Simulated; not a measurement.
# Run report: GaN, geometry relaxation (part 1 of 3)

GaN (P1, 8 atoms in the cell), computed with DFT LDA, scalar-relativistic, plane waves, PAW, no spin polarisation.

The structure derives from an entry of the Crystallography Open Database. It belongs to a series of runs on one base structure; here: a zone-boundary wave of random shape, sigma 0.4 A; relaxed back. Figures and captions count atoms from 1; the log counts them from 0 in places.

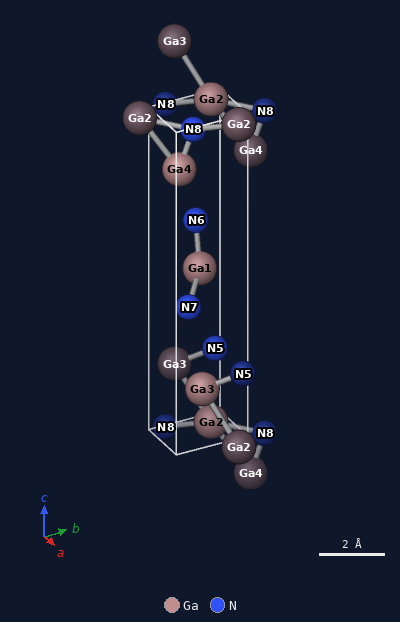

Figure 1. The input geometry (ball-and-stick view of the cell of the calculation, set on other vectors, seen slightly off an axis; neighbours outside the cell are drawn fainter; atoms are numbered from 1 in the order of the input).

**Summary**

| quantity | value |
| --- | --- |
| outcome | converged |
| space group (tolerance 0.01 Å) | P1 (1) → P6₃mc (186) |
| electrons treated | 72 |
| free energy | −16328.3785 eV |
| Fermi energy | 10.904 eV |
| gap on the k-point mesh | 2.13 eV |
| pressure | −0.01 GPa |
| final volume | 88.41 Å³ |
| largest force (length of the vector) at the end | under 0.001 eV/Å |
| final cell | a = 3.152 Å, b = 3.152 Å, c = 10.277 Å, α = 90.00°, β = 90.00°, γ = 120.00° |
| hardware | 1 thread of Intel Xeon (Granite Rapids), 176 GiB of memory available, shared host |
| wall time | 6.1 min |
| peak memory | 0.67 GiB |

The program warns: the SCF threshold is looser than advised for the printed stress.

**Input**
```yaml
crystal:
  lattice:
    - [3.1518084855, 0.0, 0.0]
    - [-1.5759042428, 2.7295462163, 0.0]
    - [0.0, 0.0, 10.2768292722]
  atoms:
    - { symbol: Ga, position: [0.0721871852, 0.5358781203, 0.5055290047] }
    - { symbol: Ga, position: [0.5944794814, 0.797455213, 0.9937676063] }
    - { symbol: Ga, position: [0.5724896172, 0.1494407866, 0.1681327846] }
    - { symbol: Ga, position: [0.7608437161, 0.5172258801, 0.8311638264] }
    - { symbol: "N", position: [0.5412051291, 0.7185852142, 0.226114047] }
    - { symbol: "N", position: [0.1254615376, 0.6147481192, 0.649589342] }
    - { symbol: "N", position: [0.5514500279, 0.2738089301, 0.420013796] }
    - { symbol: "N", position: [0.7818833054, 0.3928577366, 0.955689593] }
basis:
  ecutwfc: 420
kpoints:
  mp_grid: { grid: [12, 12, 2] }
hamiltonian:
  xc: lda
scf:
  occupations: { method: gaussian, width: 0.05 }
output:
  forces: true
  stress: true
  eigenvalues: true
relax:
  adjacent_minimum: "off"
  f_tol: 0.01
  max_steps: 80
```

Launch command:
```bash
dft run input.yaml --threads 1 --pin off --max-ram 2560MiB --backend cpu --events-out ev --progress --plain --runs-dir out
```

**What the program printed**
```
Warning: output.stress: scf.convergence.dr2_threshold = 1e-7 eV (the SCF's general default) is looser than the 8e-10 eV advised for a printed stress (1e-10 eV for each atom of the cell: 8). What an SCF threshold leaves in a stress goes as its square root, and in the free energy as the threshold itself, and one threshold admits the most on a small cell: of the crystals measured, under no hybrid functional and no lock of the moments, on runs that ended without the residual-converged pass, on stresses that held no estimate of that error, the worst erred by over 100 MPa in a component at 1e-7 eV an atom and by under 5 at 1e-10. Every solve of this run answers to scf.convergence.dr2_threshold, and the tensor of one is reported: a single SCF on the reported geometry and on this run's grids (its basis.xc_grid and basis.ecutrho_ratio typed), with scf.convergence.dr2_threshold at 8e-10 eV or tighter, prints it and tightens no other solve. Else set scf.convergence.dr2_threshold to 8e-10 eV or tighter. The threshold is an SCF's pass mark: one that does not reach it within its budget of iterations ends unconverged, or closes short of it on a stop that the run arms, and scf.convergence.dr2_threshold's page says what that costs each kind of run
Engine: dft, x86_64-unknown-linux-gnu
Pseudopotentials: kind: paw
Pseudopotential: Ga, paw, valence charge 13, recommended cutoff 420 eV (normal), Ga.paw
Pseudopotential: N, paw, valence charge 5, recommended cutoff 420 eV (normal), N.paw
Functional definition: SPW92
  exchange = slater_x
  correlation = pw_c
Crystal: 8 atoms, lattice volume = 88.412 Å³
Basis set: ecut = 420 eV, 1703 PW (Γ)
Bands: 44, of which v1, the nominal top of the filled ones, is band 36 counted from 1 (35 counted from 0)
Symmetry: 1 space group operations
Space group: P1 (ITA 1), of the structure as read, at distance tolerance 4.5e-5 Å
k-points: 148 of 288 (time reversal used)
Non-local potential: Ga, projectors of the file, l = 0: 2, l = 1: 2, l = 2: 3, l = 3: 1
Non-local potential: N, projectors of the file, l = 0: 2, l = 1: 2, l = 2: 1
PAW form: soft (Blöchl's): semilocal exchange-correlation on the pseudo side does not see the compensation charge
PAW frozen core: Ga, regenerated for the run's functional, and the local potential with it (the file was generated under x = pbe(κ = 0.804, μ = 0.2195149727645171), c = pbe(β = 0.06672455060314922))
PAW frozen core: N, regenerated for the run's functional, and the local potential with it (the file was generated under x = pbe(κ = 0.804, μ = 0.2195149727645171), c = pbe(β = 0.06672455060314922))
PAW one-centre angular grid: Ga, 590 points (default); XC on 64 Gauss nodes
PAW one-centre angular grid: N, 110 points (default); XC on 64 Gauss nodes
Initial density: superposition of atomic densities (neutral atoms: chi_scale 0, normalization atom), corrected by the library's trained network
Initial wavefunctions: pseudopotential atomic-orbital guess
Functional: x = slater, c = lda
SCF iter   1: F=—  HF=-16301.415512 eV  |F-HF|=—  |Δ(HF+E_count)|=         —  Δρ=2.38e-2  dr2=1.20e0  ethr=1.77e-3  ⟨swp⟩=6.3  Hψ=28836  notcnv=0  defer=25
preconditioner: auto → Kerker (q_TF=auto, 2.637 Å⁻¹)  [metal: Δε(μ)=0.012 eV  Ē_g=15.991 eV  σ=0.050 eV  W_gap=0.14  n_scr=38 (ndim 8)  ℏωp=33.5 eV  f_vac=0.003  D(μ)=4.21/eV (n_scr^D=38)]
SCF iter   2: F=—  HF=-16301.351137 eV  |F-HF|=—  |Δ(HF+E_count)|=   6.44e-2  Δρ=1.05e-2  dr2=3.20e-1  ethr=1.66e-3  ⟨swp⟩=1.0  Hψ=7700  notcnv=0  defer=44
SCF iter   3: F=—  HF=-16301.330964 eV  |F-HF|=—  |Δ(HF+E_count)|=   2.02e-2  Δρ=3.25e-3  dr2=3.27e-2  ethr=4.44e-4  ⟨swp⟩=2.0  Hψ=6983  notcnv=0  defer=294
SCF iter   4: F=—  HF=-16301.326553 eV  |F-HF|=—  |Δ(HF+E_count)|=   4.41e-3  Δρ=1.78e-3  dr2=1.51e-2  ethr=4.54e-5  ⟨swp⟩=2.0  Hψ=9702  notcnv=0  defer=332
SCF iter   5: F=—  HF=-16301.324800 eV  |F-HF|=—  |Δ(HF+E_count)|=   1.75e-3  Δρ=7.34e-4  dr2=3.80e-3  ethr=2.10e-5  ⟨swp⟩=1.0  Hψ=6181  notcnv=0  defer=332
SCF iter   6: F=—  HF=-16301.324395 eV  |F-HF|=—  |Δ(HF+E_count)|=   4.05e-4  Δρ=4.57e-4  dr2=7.19e-4  ethr=5.27e-6  ⟨swp⟩=2.0  Hψ=10560  notcnv=0  defer=332
SCF iter   7: F=—  HF=-16301.324282 eV  |F-HF|=—  |Δ(HF+E_count)|=   1.14e-4  Δρ=2.69e-4  dr2=1.05e-4  ethr=9.99e-7  ⟨swp⟩=2.0  Hψ=9399  notcnv=0  defer=332
SCF iter   8: F=—  HF=-16301.324248 eV  |F-HF|=—  |Δ(HF+E_count)|=   3.38e-5  Δρ=8.24e-5  dr2=9.67e-6  ethr=1.45e-7  ⟨swp⟩=2.0  Hψ=10805  notcnv=0  defer=332
SCF iter   9: F=-16301.324244 eV  HF=-16301.324246 eV  |F-HF|=2.02e-6  |Δ(HF+E_count)|=   1.84e-6  Δρ=2.89e-5  dr2=2.14e-6  ethr=3.47e-9  ⟨swp⟩=10.2  Hψ=31324  notcnv=0
SCF 1 converged in 9 iterations: F = -16301.324244 eV  dr2 = 2.14e-6
  greatest PAW one-centre occupation: 0.996 electrons in one spin orbital (limit 2), on the Ga atom at site 2 (counted from 0), in its partial waves of l = 2
relax step   1: F+E_penalty+E_count = -16301.32424395 eV  Δ(F+E_penalty+E_count) = +0.000e0 eV  max|allowed force component| = 4.352e1 eV/Å  Δτ_max = 0.0000 Å  (9 SCF iters, dr2 threshold 2.50e-6 eV, accepted)
Initial density: handed on by an earlier stage of this run
Initial wavefunctions: those handed on with the density
SCF iter   1: F=—  HF=-16312.452983 eV  |F-HF|=—  |Δ(HF+E_count)|=         —  Δρ=5.30e-2  dr2=8.12e0  ethr=3.10e-3  ⟨swp⟩=3.9  Hψ=19327  notcnv=0  defer=93
preconditioner: auto → Kerker (q_TF=auto, 2.637 Å⁻¹)  [metal: Δε(μ)=0.036 eV  Ē_g=16.049 eV  σ=0.050 eV  W_gap=0.37  n_scr=38 (ndim 8)  ℏωp=33.5 eV  f_vac=0.000  D(μ)=0.96/eV (n_scr^D=4)]
SCF iter   2: F=—  HF=-16311.987867 eV  |F-HF|=—  |Δ(HF+E_count)|=   4.65e-1  Δρ=2.43e-2  dr2=2.74e0  ethr=3.10e-3  ⟨swp⟩=2.0  Hψ=8515  notcnv=0  defer=353
SCF iter   3: F=—  HF=-16311.809592 eV  |F-HF|=—  |Δ(HF+E_count)|=   1.78e-1  Δρ=7.23e-3  dr2=9.81e-2  ethr=3.10e-3  ⟨swp⟩=2.0  Hψ=6965  notcnv=0  defer=353
SCF iter   4: F=—  HF=-16311.799452 eV  |F-HF|=—  |Δ(HF+E_count)|=   1.01e-2  Δρ=3.87e-3  dr2=2.69e-2  ethr=1.36e-4  ⟨swp⟩=2.1  Hψ=13617  notcnv=0  defer=361
SCF iter   5: F=—  HF=-16311.788695 eV  |F-HF|=—  |Δ(HF+E_count)|=   1.08e-2  Δρ=1.88e-3  dr2=2.33e-2  ethr=3.74e-5  ⟨swp⟩=2.0  Hψ=12063  notcnv=0  defer=361
SCF iter   6: F=—  HF=-16311.787244 eV  |F-HF|=—  |Δ(HF+E_count)|=   1.45e-3  Δρ=1.03e-3  dr2=2.66e-3  ethr=3.24e-5  ⟨swp⟩=1.1  Hψ=6165  notcnv=0  defer=361
SCF iter   7: F=—  HF=-16311.787099 eV  |F-HF|=—  |Δ(HF+E_count)|=   1.45e-4  Δρ=3.77e-4  dr2=4.85e-4  ethr=3.70e-6  ⟨swp⟩=1.0  Hψ=6157  notcnv=0  defer=361
SCF iter   8: F=—  HF=-16311.787096 eV  |F-HF|=—  |Δ(HF+E_count)|=   3.64e-6  Δρ=2.55e-4  dr2=1.14e-4  ethr=6.74e-7  ⟨swp⟩=2.4  Hψ=9915  notcnv=0  defer=361
SCF iter   9: F=-16311.787021 eV  HF=-16311.787055 eV  |F-HF|=3.39e-5  |Δ(HF+E_count)|=   4.06e-5  Δρ=6.36e-5  dr2=3.62e-5  ethr=1.39e-7  ⟨swp⟩=9.0  Hψ=30935  notcnv=0
SCF 2 converged in 9 iterations: F = -16311.787021 eV  dr2 = 3.62e-5
relax step   2: F+E_penalty+E_count = -16311.78702124 eV  Δ(F+E_penalty+E_count) = -1.046e1 eV  max|allowed force component| = 1.976e1 eV/Å  Δτ_max = 0.1952 Å  (9 SCF iters, dr2 threshold 1.00e-4 eV, accepted)
SCF iter   1: F=—  HF=-16317.596476 eV  |F-HF|=—  |Δ(HF+E_count)|=         —  Δρ=4.50e-2  dr2=5.44e0  ethr=3.10e-3  ⟨swp⟩=4.7  Hψ=19873  notcnv=0  defer=103
preconditioner: auto → Resta (q_TF=auto, 2.637 Å⁻¹)  ε∞=5.4  [insulator: Δε(μ)=0.143 eV  Ē_g=16.030 eV  σ=0.050 eV  W_gap=0.54  n_scr=38 (ndim 8)  ℏωp=33.5 eV  f_vac=0.000  D(μ)=0.20/eV (n_scr^D=2)  ε∞_Penn≈5.4]
SCF iter   2: F=—  HF=-16317.120145 eV  |F-HF|=—  |Δ(HF+E_count)|=   4.76e-1  Δρ=1.67e-2  dr2=4.98e-1  ethr=3.10e-3  ⟨swp⟩=2.0  Hψ=8485  notcnv=0  defer=392
preconditioner: auto → Kerker (q_TF=auto, 2.637 Å⁻¹)  [metal: Δε(μ)=0.053 eV  Ē_g=15.906 eV  σ=0.050 eV  W_gap=0.46  n_scr=38 (ndim 8)  ℏωp=33.5 eV  f_vac=0.000  D(μ)=0.59/eV (n_scr^D=2)]
SCF iter   3: F=—  HF=-16317.053223 eV  |F-HF|=—  |Δ(HF+E_count)|=   6.69e-2  Δρ=5.24e-3  dr2=3.40e-2  ethr=6.91e-4  ⟨swp⟩=2.0  Hψ=7123  notcnv=0  defer=394
SCF iter   4: F=—  HF=-16317.048357 eV  |F-HF|=—  |Δ(HF+E_count)|=   4.87e-3  Δρ=2.28e-3  dr2=7.63e-3  ethr=4.72e-5  ⟨swp⟩=2.0  Hψ=13332  notcnv=0  defer=397
SCF iter   5: F=—  HF=-16317.045230 eV  |F-HF|=—  |Δ(HF+E_count)|=   3.13e-3  Δρ=1.09e-3  dr2=2.99e-3  ethr=1.06e-5  ⟨swp⟩=2.0  Hψ=10517  notcnv=0  defer=397
SCF iter   6: F=—  HF=-16317.044653 eV  |F-HF|=—  |Δ(HF+E_count)|=   5.77e-4  Δρ=5.27e-4  dr2=1.16e-3  ethr=4.16e-6  ⟨swp⟩=2.7  Hψ=9833  notcnv=0  defer=397
SCF iter   7: F=—  HF=-16317.044535 eV  |F-HF|=—  |Δ(HF+E_count)|=   1.18e-4  Δρ=1.87e-4  dr2=2.56e-4  ethr=1.60e-6  ⟨swp⟩=1.0  Hψ=6127  notcnv=0  defer=397
SCF iter   8: F=—  HF=-16317.044505 eV  |F-HF|=—  |Δ(HF+E_count)|=   3.00e-5  Δρ=1.27e-4  dr2=5.33e-5  ethr=1.39e-7  ⟨swp⟩=9.1  Hψ=31074  notcnv=0
SCF iter   9: F=-16317.044466 eV  HF=-16317.044494 eV  |F-HF|=2.87e-5  |Δ(HF+E_count)|=   1.02e-5  Δρ=7.91e-5  dr2=2.41e-5  ethr=7.41e-8  ⟨swp⟩=6.0  Hψ=27305  notcnv=0
SCF 3 converged in 9 iterations: F = -16317.044466 eV  dr2 = 2.41e-5
relax step   3: F+E_penalty+E_count = -16317.04446565 eV  Δ(F+E_penalty+E_count) = -5.257e0 eV  max|allowed force component| = 8.100e0 eV/Å  Δτ_max = 0.1947 Å  (9 SCF iters, dr2 threshold 1.00e-4 eV, accepted)
iter 1 solved again at ethr=2.85e-3 eV; its pass at ethr=3.10e-3 eV (dr2=2.05e0 eV) is discarded
SCF iter   1: F=—  HF=-16320.338269 eV  |F-HF|=—  |Δ(HF+E_count)|=         —  Δρ=3.61e-2  dr2=2.05e0  ethr=2.85e-3  ⟨swp⟩=1.0  Hψ=27219  notcnv=0  defer=149
preconditioner: auto → Resta (q_TF=auto, 2.637 Å⁻¹)  ε∞=5.4  [insulator: Δε(μ)=0.074 eV  Ē_g=16.047 eV  σ=0.050 eV  W_gap=0.71  n_scr=38 (ndim 8)  ℏωp=33.5 eV  f_vac=0.001  D(μ)=0.10/eV (n_scr^D=0)  ε∞_Penn≈5.4]
SCF iter   2: F=—  HF=-16320.126533 eV  |F-HF|=—  |Δ(HF+E_count)|=   2.12e-1  Δρ=1.46e-2  dr2=2.49e-1  ethr=2.84e-3  ⟨swp⟩=2.0  Hψ=6958  notcnv=0  defer=149
preconditioner: auto → Kerker (q_TF=auto, 2.637 Å⁻¹)  [metal: Δε(μ)=0.028 eV  Ē_g=15.951 eV  σ=0.050 eV  W_gap=0.31  n_scr=38 (ndim 8)  ℏωp=33.5 eV  f_vac=0.001  D(μ)=0.16/eV (n_scr^D=0)]
SCF iter   3: F=—  HF=-16320.095264 eV  |F-HF|=—  |Δ(HF+E_count)|=   3.13e-2  Δρ=3.94e-3  dr2=2.71e-2  ethr=3.45e-4  ⟨swp⟩=2.1  Hψ=8492  notcnv=0  defer=398
SCF iter   4: F=—  HF=-16320.093687 eV  |F-HF|=—  |Δ(HF+E_count)|=   1.58e-3  Δρ=1.83e-3  dr2=9.77e-3  ethr=3.76e-5  ⟨swp⟩=2.0  Hψ=10879  notcnv=0  defer=398
SCF iter   5: F=—  HF=-16320.091710 eV  |F-HF|=—  |Δ(HF+E_count)|=   1.98e-3  Δρ=8.74e-4  dr2=5.23e-3  ethr=1.36e-5  ⟨swp⟩=2.0  Hψ=8757  notcnv=0  defer=398
SCF iter   6: F=—  HF=-16320.090977 eV  |F-HF|=—  |Δ(HF+E_count)|=   7.32e-4  Δρ=4.51e-4  dr2=1.62e-3  ethr=7.26e-6  ⟨swp⟩=1.6  Hψ=6214  notcnv=0  defer=398
SCF iter   7: F=—  HF=-16320.090803 eV  |F-HF|=—  |Δ(HF+E_count)|=   1.74e-4  Δρ=2.60e-4  dr2=3.78e-4  ethr=2.26e-6  ⟨swp⟩=2.1  Hψ=10998  notcnv=0  defer=398
SCF iter   8: F=—  HF=-16320.090765 eV  |F-HF|=—  |Δ(HF+E_count)|=   3.83e-5  Δρ=2.59e-4  dr2=7.76e-5  ethr=1.39e-7  ⟨swp⟩=9.0  Hψ=34503  notcnv=0
SCF iter   9: F=-16320.090706 eV  HF=-16320.090717 eV  |F-HF|=1.02e-5  |Δ(HF+E_count)|=   4.81e-5  Δρ=7.64e-5  dr2=1.42e-5  ethr=1.08e-7  ⟨swp⟩=6.1  Hψ=27606  notcnv=0
SCF 4 converged in 9 iterations: F = -16320.090706 eV  dr2 = 1.42e-5
relax step   4: F+E_penalty+E_count = -16320.09070642 eV  Δ(F+E_penalty+E_count) = -3.046e0 eV  max|allowed force component| = 4.456e0 eV/Å  Δτ_max = 0.1947 Å  (9 SCF iters, dr2 threshold 1.00e-4 eV, accepted)
iter 1 solved again at ethr=2.31e-3 eV; its pass at ethr=3.10e-3 eV (dr2=1.66e0 eV) is discarded
```
